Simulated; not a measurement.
## The substitutional impurity Sb_O in TiO2 (Pbcn) at charge 0

Wanted: the geometry of Sb_O at charge 0 in TiO2 (Pbcn), and the states that it brings. We take a cell of 96 host atoms with 1 O taken out and 1 Sb put in.

Program: an electronic-structure code. Level of theory: plane-wave PAW DFT, r2SCAN; relaxation and single points of a defect supercell. Results are calculated unless marked as measured.

## 1. The structure

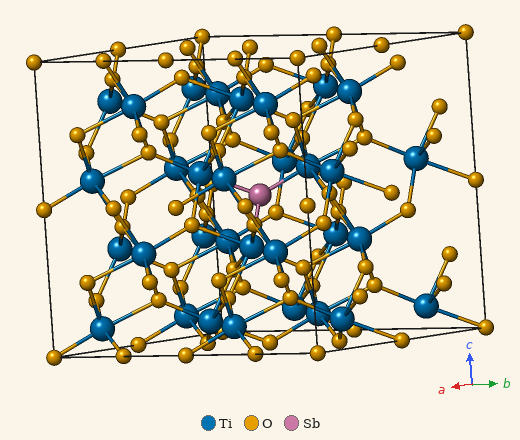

The cell as given, slightly off an axis (titanium blue, oxygen orange, antimony pink). Bonds to atoms that aren't drawn are left out. Some periodic images of atoms are drawn too.

The cell holds 96 atoms: 32 Ti, 63 O and 1 Sb. Cell: a = 9.092 Å, b = 11.028 Å, c = 9.789 Å, α = 90.0°, β = 90.0°, γ = 90.0°. It derives from TiO2 (space group Pbcn). Nearest the centre at fractional (0.386, 0.559, 0.540): Sb47 at 0.00 Å, Ti39 at 1.87 Å, Ti76 at 1.95 Å, Ti62 at 2.10 Å, O54 at 2.58 Å, O94 at 2.66 Å, O17 at 2.76 Å, O41 at 2.76 Å.

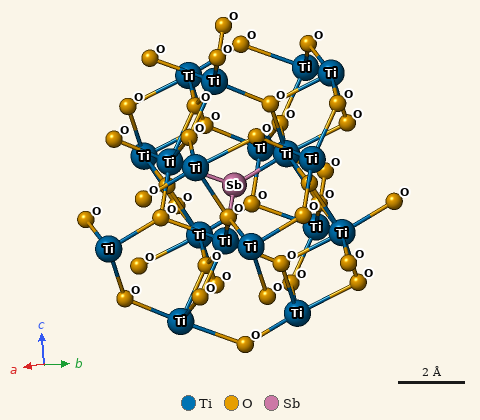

The atoms within 5 Å of the centre.

The host's dielectric constants go in as inputs: (8.12, 6.56, 7.66) for the electrons alone, (96.87, 32.60, 88.33) with the ions, computed on the host (DFPT, PBEsol, on the r2SCAN cell), and a cell off the functional's own equilibrium shifts the ionic part.

The cell's shortest repeat is 9.1 Å.

The total moment is held at 1 μB.

## 2. Relaxation, r2SCAN

Each atom starts 0.05 Å or so off its site in a random direction. Forces are taken at one point at (¼, ¼, ¼). The electron count is odd, so at least one spin is unpaired; this run locks the moment at 1 μB.

q0_M1.relax/input.yaml reads:

```yaml
crystal:
  lattice:
    - [9.09219236, 0.0, 0.0]
    - [0.0, 11.02767219, 0.0]
    - [0.0, 0.0, 9.78926936]
  atoms:
    - { symbol: Ti, position: [0.25, 0.33790918, 0.375] }
    - { symbol: Ti, position: [0.0, 0.41209082, 0.125] }
[... 3 atom lines left out ...]
    - { symbol: O, position: [0.11443544, 0.44091944, 0.45958336] }
    - { symbol: O, position: [0.38556456, 0.44091944, 0.29041664] }
[... 1 atom line left out ...]
    - { symbol: O, position: [0.36443544, 0.19091944, 0.29041664] }
[... 2 atom lines left out ...]
    - { symbol: O, position: [0.13556456, 0.19091944, 0.45958336] }
    - { symbol: Ti, position: [0.25, 0.33790918, 0.875] }
    - { symbol: Ti, position: [0.0, 0.41209082, 0.625] }
    - { symbol: Ti, position: [0.25, 0.16209082, 0.625] }
[... 1 atom line left out ...]
    - { symbol: O, position: [0.36443544, 0.30908056, 0.54041664] }
[... 1 atom line left out ...]
    - { symbol: O, position: [0.38556456, 0.44091944, 0.79041664] }
    - { symbol: O, position: [0.13556456, 0.30908056, 0.70958336] }
    - { symbol: O, position: [0.36443544, 0.19091944, 0.79041664] }
[... 3 atom lines left out ...]
    - { symbol: Ti, position: [0.25, 0.83790918, 0.375] }
[... 1 atom line left out ...]
    - { symbol: Ti, position: [0.25, 0.66209082, 0.125] }
    - { symbol: Ti, position: [0.0, 0.58790918, 0.375] }
[... 4 atom lines left out ...]
    - { symbol: O, position: [0.36443544, 0.69091944, 0.29041664] }
    - { symbol: O, position: [0.11443544, 0.55908056, 0.20958336] }
[... 1 atom line left out ...]
    - { symbol: O, position: [0.13556456, 0.69091944, 0.45958336] }
    - { symbol: Ti, position: [0.25, 0.83790918, 0.875] }
[... 1 atom line left out ...]
    - { symbol: Ti, position: [0.25, 0.66209082, 0.625] }
    - { symbol: Ti, position: [0.0, 0.58790918, 0.875] }
    - { symbol: O, position: [0.36443544, 0.80908056, 0.54041664] }
[... 2 atom lines left out ...]
    - { symbol: O, position: [0.13556456, 0.80908056, 0.70958336] }
    - { symbol: O, position: [0.36443544, 0.69091944, 0.79041664] }
    - { symbol: O, position: [0.11443544, 0.55908056, 0.70958336] }
    - { symbol: Sb, position: [0.38556456, 0.55908056, 0.54041664] }
[... 1 atom line left out ...]
    - { symbol: Ti, position: [0.75, 0.33790918, 0.375] }
    - { symbol: Ti, position: [0.5, 0.41209082, 0.125] }
[... 3 atom lines left out ...]
    - { symbol: O, position: [0.61443544, 0.44091944, 0.45958336] }
[... 1 atom line left out ...]
    - { symbol: O, position: [0.63556456, 0.30908056, 0.20958336] }
[... 3 atom lines left out ...]
    - { symbol: O, position: [0.63556456, 0.19091944, 0.45958336] }
[... 1 atom line left out ...]
    - { symbol: Ti, position: [0.5, 0.41209082, 0.625] }
[... 3 atom lines left out ...]
    - { symbol: O, position: [0.61443544, 0.44091944, 0.95958336] }
[... 1 atom line left out ...]
    - { symbol: O, position: [0.63556456, 0.30908056, 0.70958336] }
[... 4 atom lines left out ...]
    - { symbol: Ti, position: [0.75, 0.83790918, 0.375] }
[... 2 atom lines left out ...]
    - { symbol: Ti, position: [0.5, 0.58790918, 0.375] }
[... 1 atom line left out ...]
    - { symbol: O, position: [0.61443544, 0.94091944, 0.45958336] }
[... 3 atom lines left out ...]
    - { symbol: O, position: [0.61443544, 0.55908056, 0.20958336] }
[... 1 atom line left out ...]
    - { symbol: O, position: [0.63556456, 0.69091944, 0.45958336] }
[... 1 atom line left out ...]
    - { symbol: Ti, position: [0.5, 0.91209082, 0.625] }
    - { symbol: Ti, position: [0.75, 0.66209082, 0.625] }
    - { symbol: Ti, position: [0.5, 0.58790918, 0.875] }
[... 3 atom lines left out ...]
    - { symbol: O, position: [0.63556456, 0.80908056, 0.70958336] }
[... 1 atom line left out ...]
    - { symbol: O, position: [0.61443544, 0.55908056, 0.70958336] }
    - { symbol: O, position: [0.88556456, 0.55908056, 0.54041664] }
    - { symbol: O, position: [0.63556456, 0.69091944, 0.95958336] }
  host:
    repeats: [2, 2, 2]
    atoms:
      - { symbol: Ti, position: [0.5, 0.67581836, 0.75] }
      - { symbol: Ti, position: [0.0, 0.82418164, 0.25] }
      # ... 10 more atoms of the perfect host
basis:
  ecutwfc: 500
  xc_grid: 2
hamiltonian:
  xc: r2scan
  pseudopotentials: { kind: paw, paw: { folder: soft_1 } }
kpoints:
  mp_grid: { grid: [1, 1, 1], shift: [0.25, 0.25, 0.25] }
magnetization:
  spin_polarized: true
  initial_magnetization: 1
  spin_locking: { lock_magnetization: hard }
scf:
  occupations: { method: fixed }
  max_iter: 60
output:
  forces: true
  charged_corrections:
    epsilon: [8.12, 6.56, 7.66]
    static_epsilon: [96.87, 32.6, 88.33]
    defect_position: [0.385565, 0.559081, 0.540417]
relax:
  f_tol: 0.02
  max_steps: 80
  random_displacement: { amplitude: 0.05, seed: 6658 }
checkpoint:
  write: "../q0_M1.relax.run"
  compress: false
  write_wavefunctions: true
  write_every: 100000
```

Launch:

```
> dft run input.yaml --threads 8 --pin off --max-ram 15073MiB --backend cpu --events-out ev --progress --plain --runs-dir out
```

Numbers of over 12 decimals in the logs are rounded to 6 here.

What it wrote:

```text
[... repeated set-up lines and file paths are left out, and long positions are rounded to six places ...]
Warning: This run holds its total moment fixed (magnetization.spin_locking.lock_magnetization: hard) and mixes its density by anderson or broyden (scf.mixing.algorithm, typed or taken by auto). [...]
Engine: dft, aarch64-unknown-linux-gnu
Pseudopotentials: kind: paw
Pseudopotential: Ti, paw, valence charge 12, recommended cutoff 500 eV (meta_gga), soft_1/Ti.paw
Pseudopotential: O, paw, valence charge 6, recommended cutoff 500 eV (meta_gga), soft_1/O.paw
Pseudopotential: Sb, paw, valence charge 15, recommended cutoff 500 eV (meta_gga), soft_1/Sb.paw
Functional definition: r2SCAN
  parameter k0 = 0.174
  parameter k1 = 0.065
  parameter a1 = 4.9479
  exchange = r2scan_x(k0 = k0, k1 = k1, a1 = a1)
  correlation = r2scan_c
Crystal: 96 atoms, lattice volume = 981.528 Å³
Basis set: ecut = 500 eV, 24899 PW (Γ), exchange–correlation on 144×162×144 points (8 copies of the dense FFT grid, shifted against one another)
Bands: 485, of which v1, the nominal top of the filled ones, is band 389 counted from 1 (388 counted from 0)
Symmetry: 1 space group operations
k-points: 1
Non-local potential: Ti, projectors of the file, l = 0: 3, l = 1: 2, l = 2: 3, l = 3: 1
Non-local potential: O, projectors of the file, l = 0: 2, l = 1: 2, l = 2: 1
Non-local potential: Sb, projectors of the file, l = 0: 2, l = 1: 2, l = 2: 2, l = 3: 1
PAW form: soft (Blöchl's): semilocal exchange-correlation on the pseudo side does not see the compensation charge
PAW frozen core: Ti, regenerated for the run's functional (the file was generated under x = pbe(κ = 0.804, μ = 0.219515), c = pbe(β = 0.066725))
PAW frozen core: O, regenerated for the run's functional (the file was generated under x = pbe(κ = 0.804, μ = 0.219515), c = pbe(β = 0.066725))
PAW frozen core: Sb, regenerated for the run's functional (the file was generated under x = pbe(κ = 0.804, μ = 0.219515), c = pbe(β = 0.066725))
PAW one-centre angular grid: Ti, 590 points (default); XC on 160 Gauss nodes
PAW one-centre angular grid: O, 302 points (default); XC on 160 Gauss nodes
PAW one-centre angular grid: Sb, 590 points (default); XC on 160 Gauss nodes
Initial density: superposition of atomic densities (chi_scale 0.1, normalization cell, long waves kept (reshape's long-wave potential 0.67 eV rms))
Starting moments: Σ|m| = 1 μB on 96 of 96 sites
Initial wavefunctions: pseudopotential atomic-orbital guess
Functional: x = r2scan, c = r2scan; τ floored in thin density (d = 2e-4 eV/Å³)
SCF iter   1: F=—  HF=-122599.348481 eV  |F-HF|=—  |Δ(HF+E_count)|=         —  Δρ=5.59e-2 (↑5.55e-2 ↓5.59e-2)  dr2=3.23e2  dr2_τ=3.13e0  dr2_m=7.36e-2  M=1.000 μB ∫|m|=1.046 μB  β_m=1.20  ethr=3.10e-3  ⟨swp⟩=4.0  Hψ=3234  notcnv=0  defer=186
preconditioner: auto → Resta (q_TF=auto, 2.624 Å⁻¹)  ε∞=7.3  [insulator: Δε(μ)=0.043 eV  Ē_g=10.643 eV  n_scr=286 (ndim 8)  ℏωp=26.8 eV  f_vac=0.000  ε∞_Penn≈7.3]
spin=Collinear: Resta preconditioning applied to the charge; magnetization (m = ρ↑ − ρ↓) channel mixes plain (no charge-response kernel on spin).
SCF iter   2: F=—  HF=-122586.649464 eV  |F-HF|=—  |Δ(HF+E_count)|=    1.27e1  Δρ=3.01e-2 (↑2.87e-2 ↓3.01e-2)  dr2=3.63e1  dr2_τ=1.04e0  dr2_m=1.55e-1  M=1.000 μB ∫|m|=1.293 μB  β_m=1.20  ethr=3.10e-3  ⟨swp⟩=3.0  Hψ=1769  notcnv=0  defer=187  κ⁻¹=1.0e0(r=1)
SCF iter   3: F=—  HF=-122586.843682 eV  |F-HF|=—  |Δ(HF+E_count)|=   1.94e-1  Δρ=1.87e-2 (↑1.86e-2 ↓1.87e-2)  dr2=1.38e1  dr2_τ=1.56e-1  dr2_m=6.20e-3  M=1.000 μB ∫|m|=1.230 μB  β_m=1.20  ethr=3.10e-3  ⟨swp⟩=2.5  Hψ=1597  notcnv=0  defer=186  κ⁻¹=2.6e-2(r=2)
SCF iter   4: F=—  HF=-122587.471491 eV  |F-HF|=—  |Δ(HF+E_count)|=   6.28e-1  Δρ=1.11e-2 (↑1.09e-2 ↓1.11e-2)  dr2=4.38e0  dr2_τ=5.51e-2  dr2_m=3.34e-3  M=1.000 μB ∫|m|=1.217 μB  β_m=1.20  ethr=1.78e-3  ⟨swp⟩=4.5  Hψ=2061  notcnv=0  defer=185  κ⁻¹=2.8e-3(r=3)
SCF iter   5: F=—  HF=-122587.617096 eV  |F-HF|=—  |Δ(HF+E_count)|=   1.46e-1  Δρ=4.76e-3 (↑4.76e-3 ↓4.72e-3)  dr2=7.42e-1  dr2_τ=1.08e-2  dr2_m=3.76e-3  M=1.000 μB ∫|m|=1.194 μB  β_m=1.20  ethr=5.64e-4  ⟨swp⟩=3.5  Hψ=1915  notcnv=0  defer=187  κ⁻¹=8.9e-4(r=4)
SCF iter   6: F=—  HF=-122587.649883 eV  |F-HF|=—  |Δ(HF+E_count)|=   3.28e-2  Δρ=2.02e-3 (↑2.02e-3 ↓2.02e-3)  dr2=1.38e-1  dr2_τ=2.36e-3  dr2_m=5.63e-4  M=1.000 μB ∫|m|=1.178 μB  β_m=1.20  ethr=9.54e-5  ⟨swp⟩=4.0  Hψ=1195  notcnv=0  defer=189  κ⁻¹=3.5e-4(r=5)
SCF iter   7: F=—  HF=-122587.668781 eV  |F-HF|=—  |Δ(HF+E_count)|=   1.89e-2  Δρ=1.22e-3 (↑1.20e-3 ↓1.22e-3)  dr2=5.37e-2  dr2_τ=8.09e-4  dr2_m=6.87e-5  M=1.000 μB ∫|m|=1.178 μB  β_m=1.20  ethr=1.77e-5  ⟨swp⟩=2.5  Hψ=1595  notcnv=0  defer=188  κ⁻¹=4.6e-5(r=6)
SCF iter   8: F=—  HF=-122587.679549 eV  |F-HF|=—  |Δ(HF+E_count)|=   1.08e-2  Δρ=5.79e-4 (↑5.74e-4 ↓5.79e-4)  dr2=1.12e-2  dr2_τ=1.83e-4  dr2_m=4.04e-5  M=1.000 μB ∫|m|=1.180 μB  β_m=1.20  ethr=6.91e-6  ⟨swp⟩=3.5  Hψ=1518  notcnv=0  defer=189  κ⁻¹=6.8e-6(r=7)
SCF iter   9: F=—  HF=-122587.680822 eV  |F-HF|=—  |Δ(HF+E_count)|=   1.27e-3  Δρ=2.91e-4 (↑2.91e-4 ↓2.77e-4)  dr2=2.24e-3  dr2_τ=3.81e-5  dr2_m=1.89e-5  M=1.000 μB ∫|m|=1.181 μB  β_m=1.20  ethr=1.44e-6  ⟨swp⟩=3.0  Hψ=1514  notcnv=0  defer=189  κ⁻¹=2.2e-6(r=8)
[...]
relax step  21: F+E_penalty+E_count = -122604.89261634 eV  Δ(F+E_penalty+E_count) = +2.011e-3 eV  max|allowed force component| = 9.086e-2 eV/Å  Δτ_max = 0.0183 Å  (10 SCF iters, dr2 threshold 5.95e-7 eV, rejected (line search))
relax step  22: F+E_penalty+E_count = -122604.89509614 eV  Δ(F+E_penalty+E_count) = -4.688e-4 eV  max|allowed force component| = 2.466e-2 eV/Å  Δτ_max = 0.0071 Å  (10 SCF iters, accepted)
relax step  23: F+E_penalty+E_count = -122604.89530946 eV  Δ(F+E_penalty+E_count) = -2.133e-4 eV  max|allowed force component| = 2.087e-2 eV/Å  Δτ_max = 0.0044 Å  (9 SCF iters, accepted)
[...]
relax step  24: F+E_penalty+E_count = -122604.89554403 eV  Δ(F+E_penalty+E_count) = -2.346e-4 eV  max|allowed force component| = 2.000e-2 eV/Å  Δτ_max = 0.0067 Å  (9 SCF iters, accepted)
NSCF: frozen V_eff on 1 k-points
the band table was solved once a step of the walk had ended and its energy, with any forces and stress, was formed, with the checks that follow a solve (3639 applications of the Hamiltonian). They found nothing against the state; [...]
iter 1 solved again at ethr=3.77e-12 eV; its pass at ethr=3.10e-3 eV (dr2=2.93e-8 eV) is discarded
SCF iter   1: F=—  HF=-122604.895544 eV  |F-HF|=—  |Δ(HF+E_count)|=         —  Δρ=1.13e-6 (↑1.13e-6 ↓1.08e-6)  dr2=2.95e-8  dr2_τ=6.76e-10  dr2_m=2.20e-10  M=1.000 μB ∫|m|=1.276 μB  β_m=1.20  ethr=3.77e-12  ⟨swp⟩=2.0  Hψ=3388  notcnv=0
SCF iter   2: F=-122604.895544 eV  HF=-122604.895544 eV  |F-HF|=5.49e-9  |Δ(HF+E_count)|=   6.34e-9  Δρ=8.09e-7 (↑8.06e-7 ↓8.09e-7)  dr2=1.68e-8  dr2_τ=3.31e-10  dr2_m=1.71e-11  M=1.000 μB ∫|m|=1.276 μB  ethr=3.77e-12  ⟨swp⟩=3.0  Hψ=1735  notcnv=0
SCF 25 converged in 2 iterations: F = -122604.895544 eV  dr2 = 1.68e-8
NSCF: frozen V_eff on 1 k-points
the band table was solved once a step of the walk had ended and its energy, with any forces and stress, was formed, with the checks that follow a solve (2753 applications of the Hamiltonian). They found nothing against the state; [...]
SCF converged after 2 iterations
Stability not checked: this state was not tested for a lower state beside it, because the mixer in use, unlike msr1, does not test its closes by its own steps (another_mixer; see scf.mixing.algorithm and scf.lower_state_search)
Magnetization: 1.0000 μB (389.0000 up, 388.0000 down)
Absolute magnetization: 1.2731 μB (∫|ρ↑−ρ↓|, with the PAW one-centre terms)
Spin contamination: 0.0070 ħ² per cell (⟨S²⟩ above its minimum at these occupations)
Per-site moments (μB) at R_I (Å): [(0.00321431, 0.780634), (0.00104591, 0.769203), (0.00327604, 0.760339), [... 93 left out ...]
Free energy (F): -122604.895544 eV
Harris-Foulkes:  -122604.895544 eV  (|F-HF|=5.49e-9)
Internal energy: -122604.895544 eV  (E = F + TS)
E sigma→0 (E₀):  -122604.895544 eV
Fermi energy:    11.754978 (↑ 11.754978, ↓ 11.329807) eV
--- Per-component energies (eV) ---
  E_band       = -6703.020348
  E_kinetic    = 19839.706126
  E_local      = -50030.810108  (includes V_loc(G=0)·N_el)
  E_nonlocal   = 5447.540168
  E_hartree    = 18933.186738
  E_xc         = -8218.911019
  E_vxc        = -11773.436691  (∫ρ·V_xc dr)
  E_paw        = -48485.304972  (= ΣΔE_a)
  E_vpaw       = -8803.933299  (= ΣTr[D̂ρ^β])
  E_aug_tail   = 0.016547  (compensation charges beyond the density's cutoff)
  E_vtau       = 751.527067  (kinetic-family band-sum trace: ∫τ·v_τ [+ j·A + Jᵃ·Aᵃ] dr)
  E_ewald      = -60080.702185
  E_core_change = -9.616838  (= ΣΔE_core)
  E_smearing   = -0.000000  (= −TS)
  E_closure    = 0.000000  (closes the sum)
  Σ components = -122604.895544   (vs F -122604.895544, Δ=0.00e0)
--- Forces (eV/Å), atoms counted from 1 ---
  atom   1  Ti    -0.00141509     0.00372525     0.00060811
  atom   2  Ti     0.00201780    -0.00262433    -0.00354491
  [... 4 atoms left out ...]
  atom   7  O     -0.00208445    -0.00206975     0.00019814
  [... 9 atoms left out ...]
  atom  17  O      0.00250864    -0.01311373     0.00085520
  [... 1 atom left out ...]
  atom  19  O     -0.00068323    -0.00074934     0.00353325
  [... 19 atoms left out ...]
  atom  39  Ti    -0.00485273     0.00593264    -0.01016681
  [... 1 atom left out ...]
  atom  41  O     -0.00086171    -0.00273424     0.00144116
  [... 5 atoms left out ...]
  atom  47  Sb    -0.00344637     0.01998819     0.00485603
  [... 6 atoms left out ...]
  atom  54  O      0.00220343    -0.00337802    -0.00228516
  [... 7 atoms left out ...]
  atom  62  Ti    -0.00445305    -0.00443276    -0.00052765
  [... 13 atoms left out ...]
  atom  76  Ti    -0.00445876     0.00310631     0.00188053
  [... 17 atoms left out ...]
  atom  94  O     -0.00039036     0.00302415     0.00152755
  [... 2 atoms left out ...]
  max |Σ_I F_I| component: 3.66e-3 eV/Å
--- Band table (eV) ---
  k-point 0 ↑: bands = ["-49.7862", "-49.6881", "-49.6404", "-49.6195", [... 477 left out ...] "14.0762", "14.1330", "14.1700", "14.6120"]
  k-point 0 ↓: bands = ["-49.7818", "-49.6842", "-49.6332", "-49.6172", [... 477 left out ...] "14.1182", "14.2027", "14.3730", "14.6330"]
--- Relaxed structure (24 steps of the walk, 20 accepted, 0 SCFs on fresh bases) ---
  F+E_penalty+E_count = -122604.89554403 eV   max|allowed force component| = 2.000e-2 eV/Å
  atoms:
    - { symbol: Ti, position: [0.258494, 0.321878, 0.361411] }
    - { symbol: Ti, position: [0.006170, 0.413166, 0.121068] }
    [... 4 atoms left out ...]
    - { symbol: O, position: [0.388502, 0.435923, 0.281594] }
    [... 9 atoms left out ...]
    - { symbol: O, position: [0.370753, 0.296391, 0.530035] }
    [... 1 atom left out ...]
    - { symbol: O, position: [0.388676, 0.437680, 0.796766] }
    [... 19 atoms left out ...]
    - { symbol: Ti, position: [0.202493, 0.709771, 0.642142] }
    [... 1 atom left out ...]
    - { symbol: O, position: [0.352672, 0.812191, 0.545498] }
    [... 5 atoms left out ...]
    - { symbol: Sb, position: [0.335278, 0.532689, 0.543256] }
    [... 6 atoms left out ...]
    - { symbol: O, position: [0.630748, 0.443564, 0.443166] }
    [... 7 atoms left out ...]
    - { symbol: Ti, position: [0.536608, 0.382675, 0.597020] }
    [... 13 atoms left out ...]
    - { symbol: Ti, position: [0.521952, 0.595686, 0.349872] }
    [... 17 atoms left out ...]
    - { symbol: O, position: [0.605949, 0.552012, 0.695464] }
    [... 2 atoms left out ...]
```

It took 22 min on 8 threads of Arm Neoverse V2, shared host; peak memory 6.8 GiB; 2.9 h of CPU time.

Relaxation path (22 of 24):

```tsv
step	energy less that of the first step (eV)	largest force component (eV/Å)
1	0.0000	19.4053
2	-8.8024	9.0285
3	-13.6412	3.3543
4	-16.1877	1.4937
5	-16.8310	0.5230
6	-16.9472	0.8348
8	-17.0407	0.2109
9	-17.0756	0.4057
10	-17.1078	0.2767
11	-17.1448	0.1982
12	-17.1559	0.4752
13	-17.1852	0.1217
14	-17.1775	0.5983
15	-17.2050	0.0579
16	-17.1980	0.4584
17	-17.2075	0.0703
19	-17.2109	0.0483
20	-17.2116	0.0355
21	-17.2096	0.0909
22	-17.2121	0.0247
23	-17.2123	0.0209
24	-17.2125	0.0200
```

Relaxation steps 14, 16, 18, 21 were tried and not accepted.

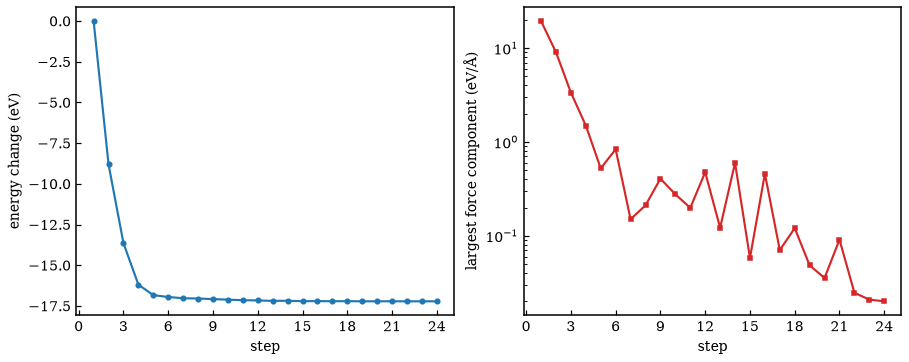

Energy and largest force along the relaxation.

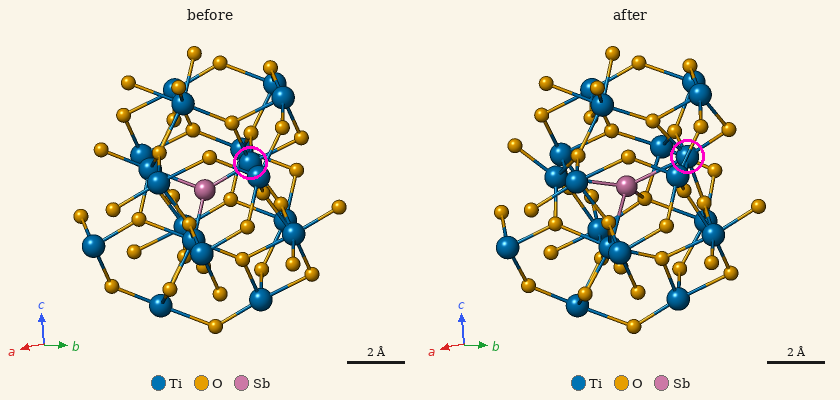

Before and after: the atoms that start within 5 Å of the centre. Ti39, which moves most, is ringed if it is among them.

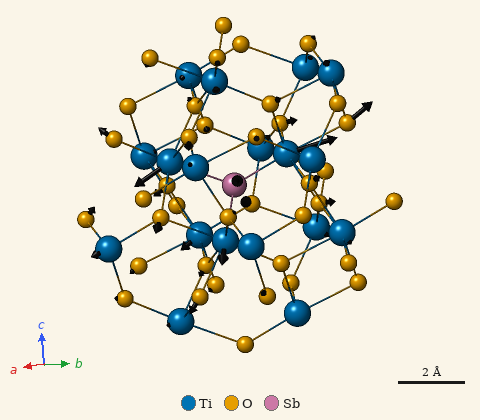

Displacements in the relaxation from the typed sites near the centre, exaggerated, the mean shift taken out; the longest in the cell stands for 0.70 Å.

The atoms that moved most (Å, from the sites as typed, ahead of the random displacement, the mean shift of all atoms taken out):

```tsv
atom	dx	dy	dz	length
Ti39	-0.431	0.527	0.167	0.701
Sb47	-0.456	-0.289	0.027	0.541
Ti62	0.334	-0.323	-0.275	0.540
O44	-0.178	0.308	0.261	0.441
Ti76	0.201	0.087	-0.247	0.330
O6	0.297	0.092	0.063	0.317
Ti1	0.079	-0.175	-0.134	0.234
O54	0.150	0.031	-0.162	0.222
```

The largest force component ends at 0.0200 eV/Å, within the tolerance of 0.02 eV/Å. The energy fell by 17.21 eV, counted from the randomly displaced start.

Neighbours of Sb47 at the end:

```tsv
atom	distance (Å)
O6	2.086
Ti39	2.492
Ti62	2.523
O17	2.629
Ti76	2.636
O19	2.737
O46	2.741
O36	2.807
O7	2.817
```

Among the atoms that came to bonding distance: O6–Sb47 2.09 Å (from 2.90).

[end of part 1 of 2]

[Logs are printed without paths, hosts, clocks, repeated set-up lines and the standing remarks that a program may print on its own settings, such as how far it seeks lower states.]

[Hosts, paths, dates, database ids (printed as entryN), source tags and the programs' standing remarks are cut or masked in the printed files.]

[A defect's name tells the site on which it was built; relaxed atoms can leave that site.]

[For some hosts the program warned that the k-mesh of the response run may be too coarse for force constants and the static dielectric constant; such warnings are not shown here.]
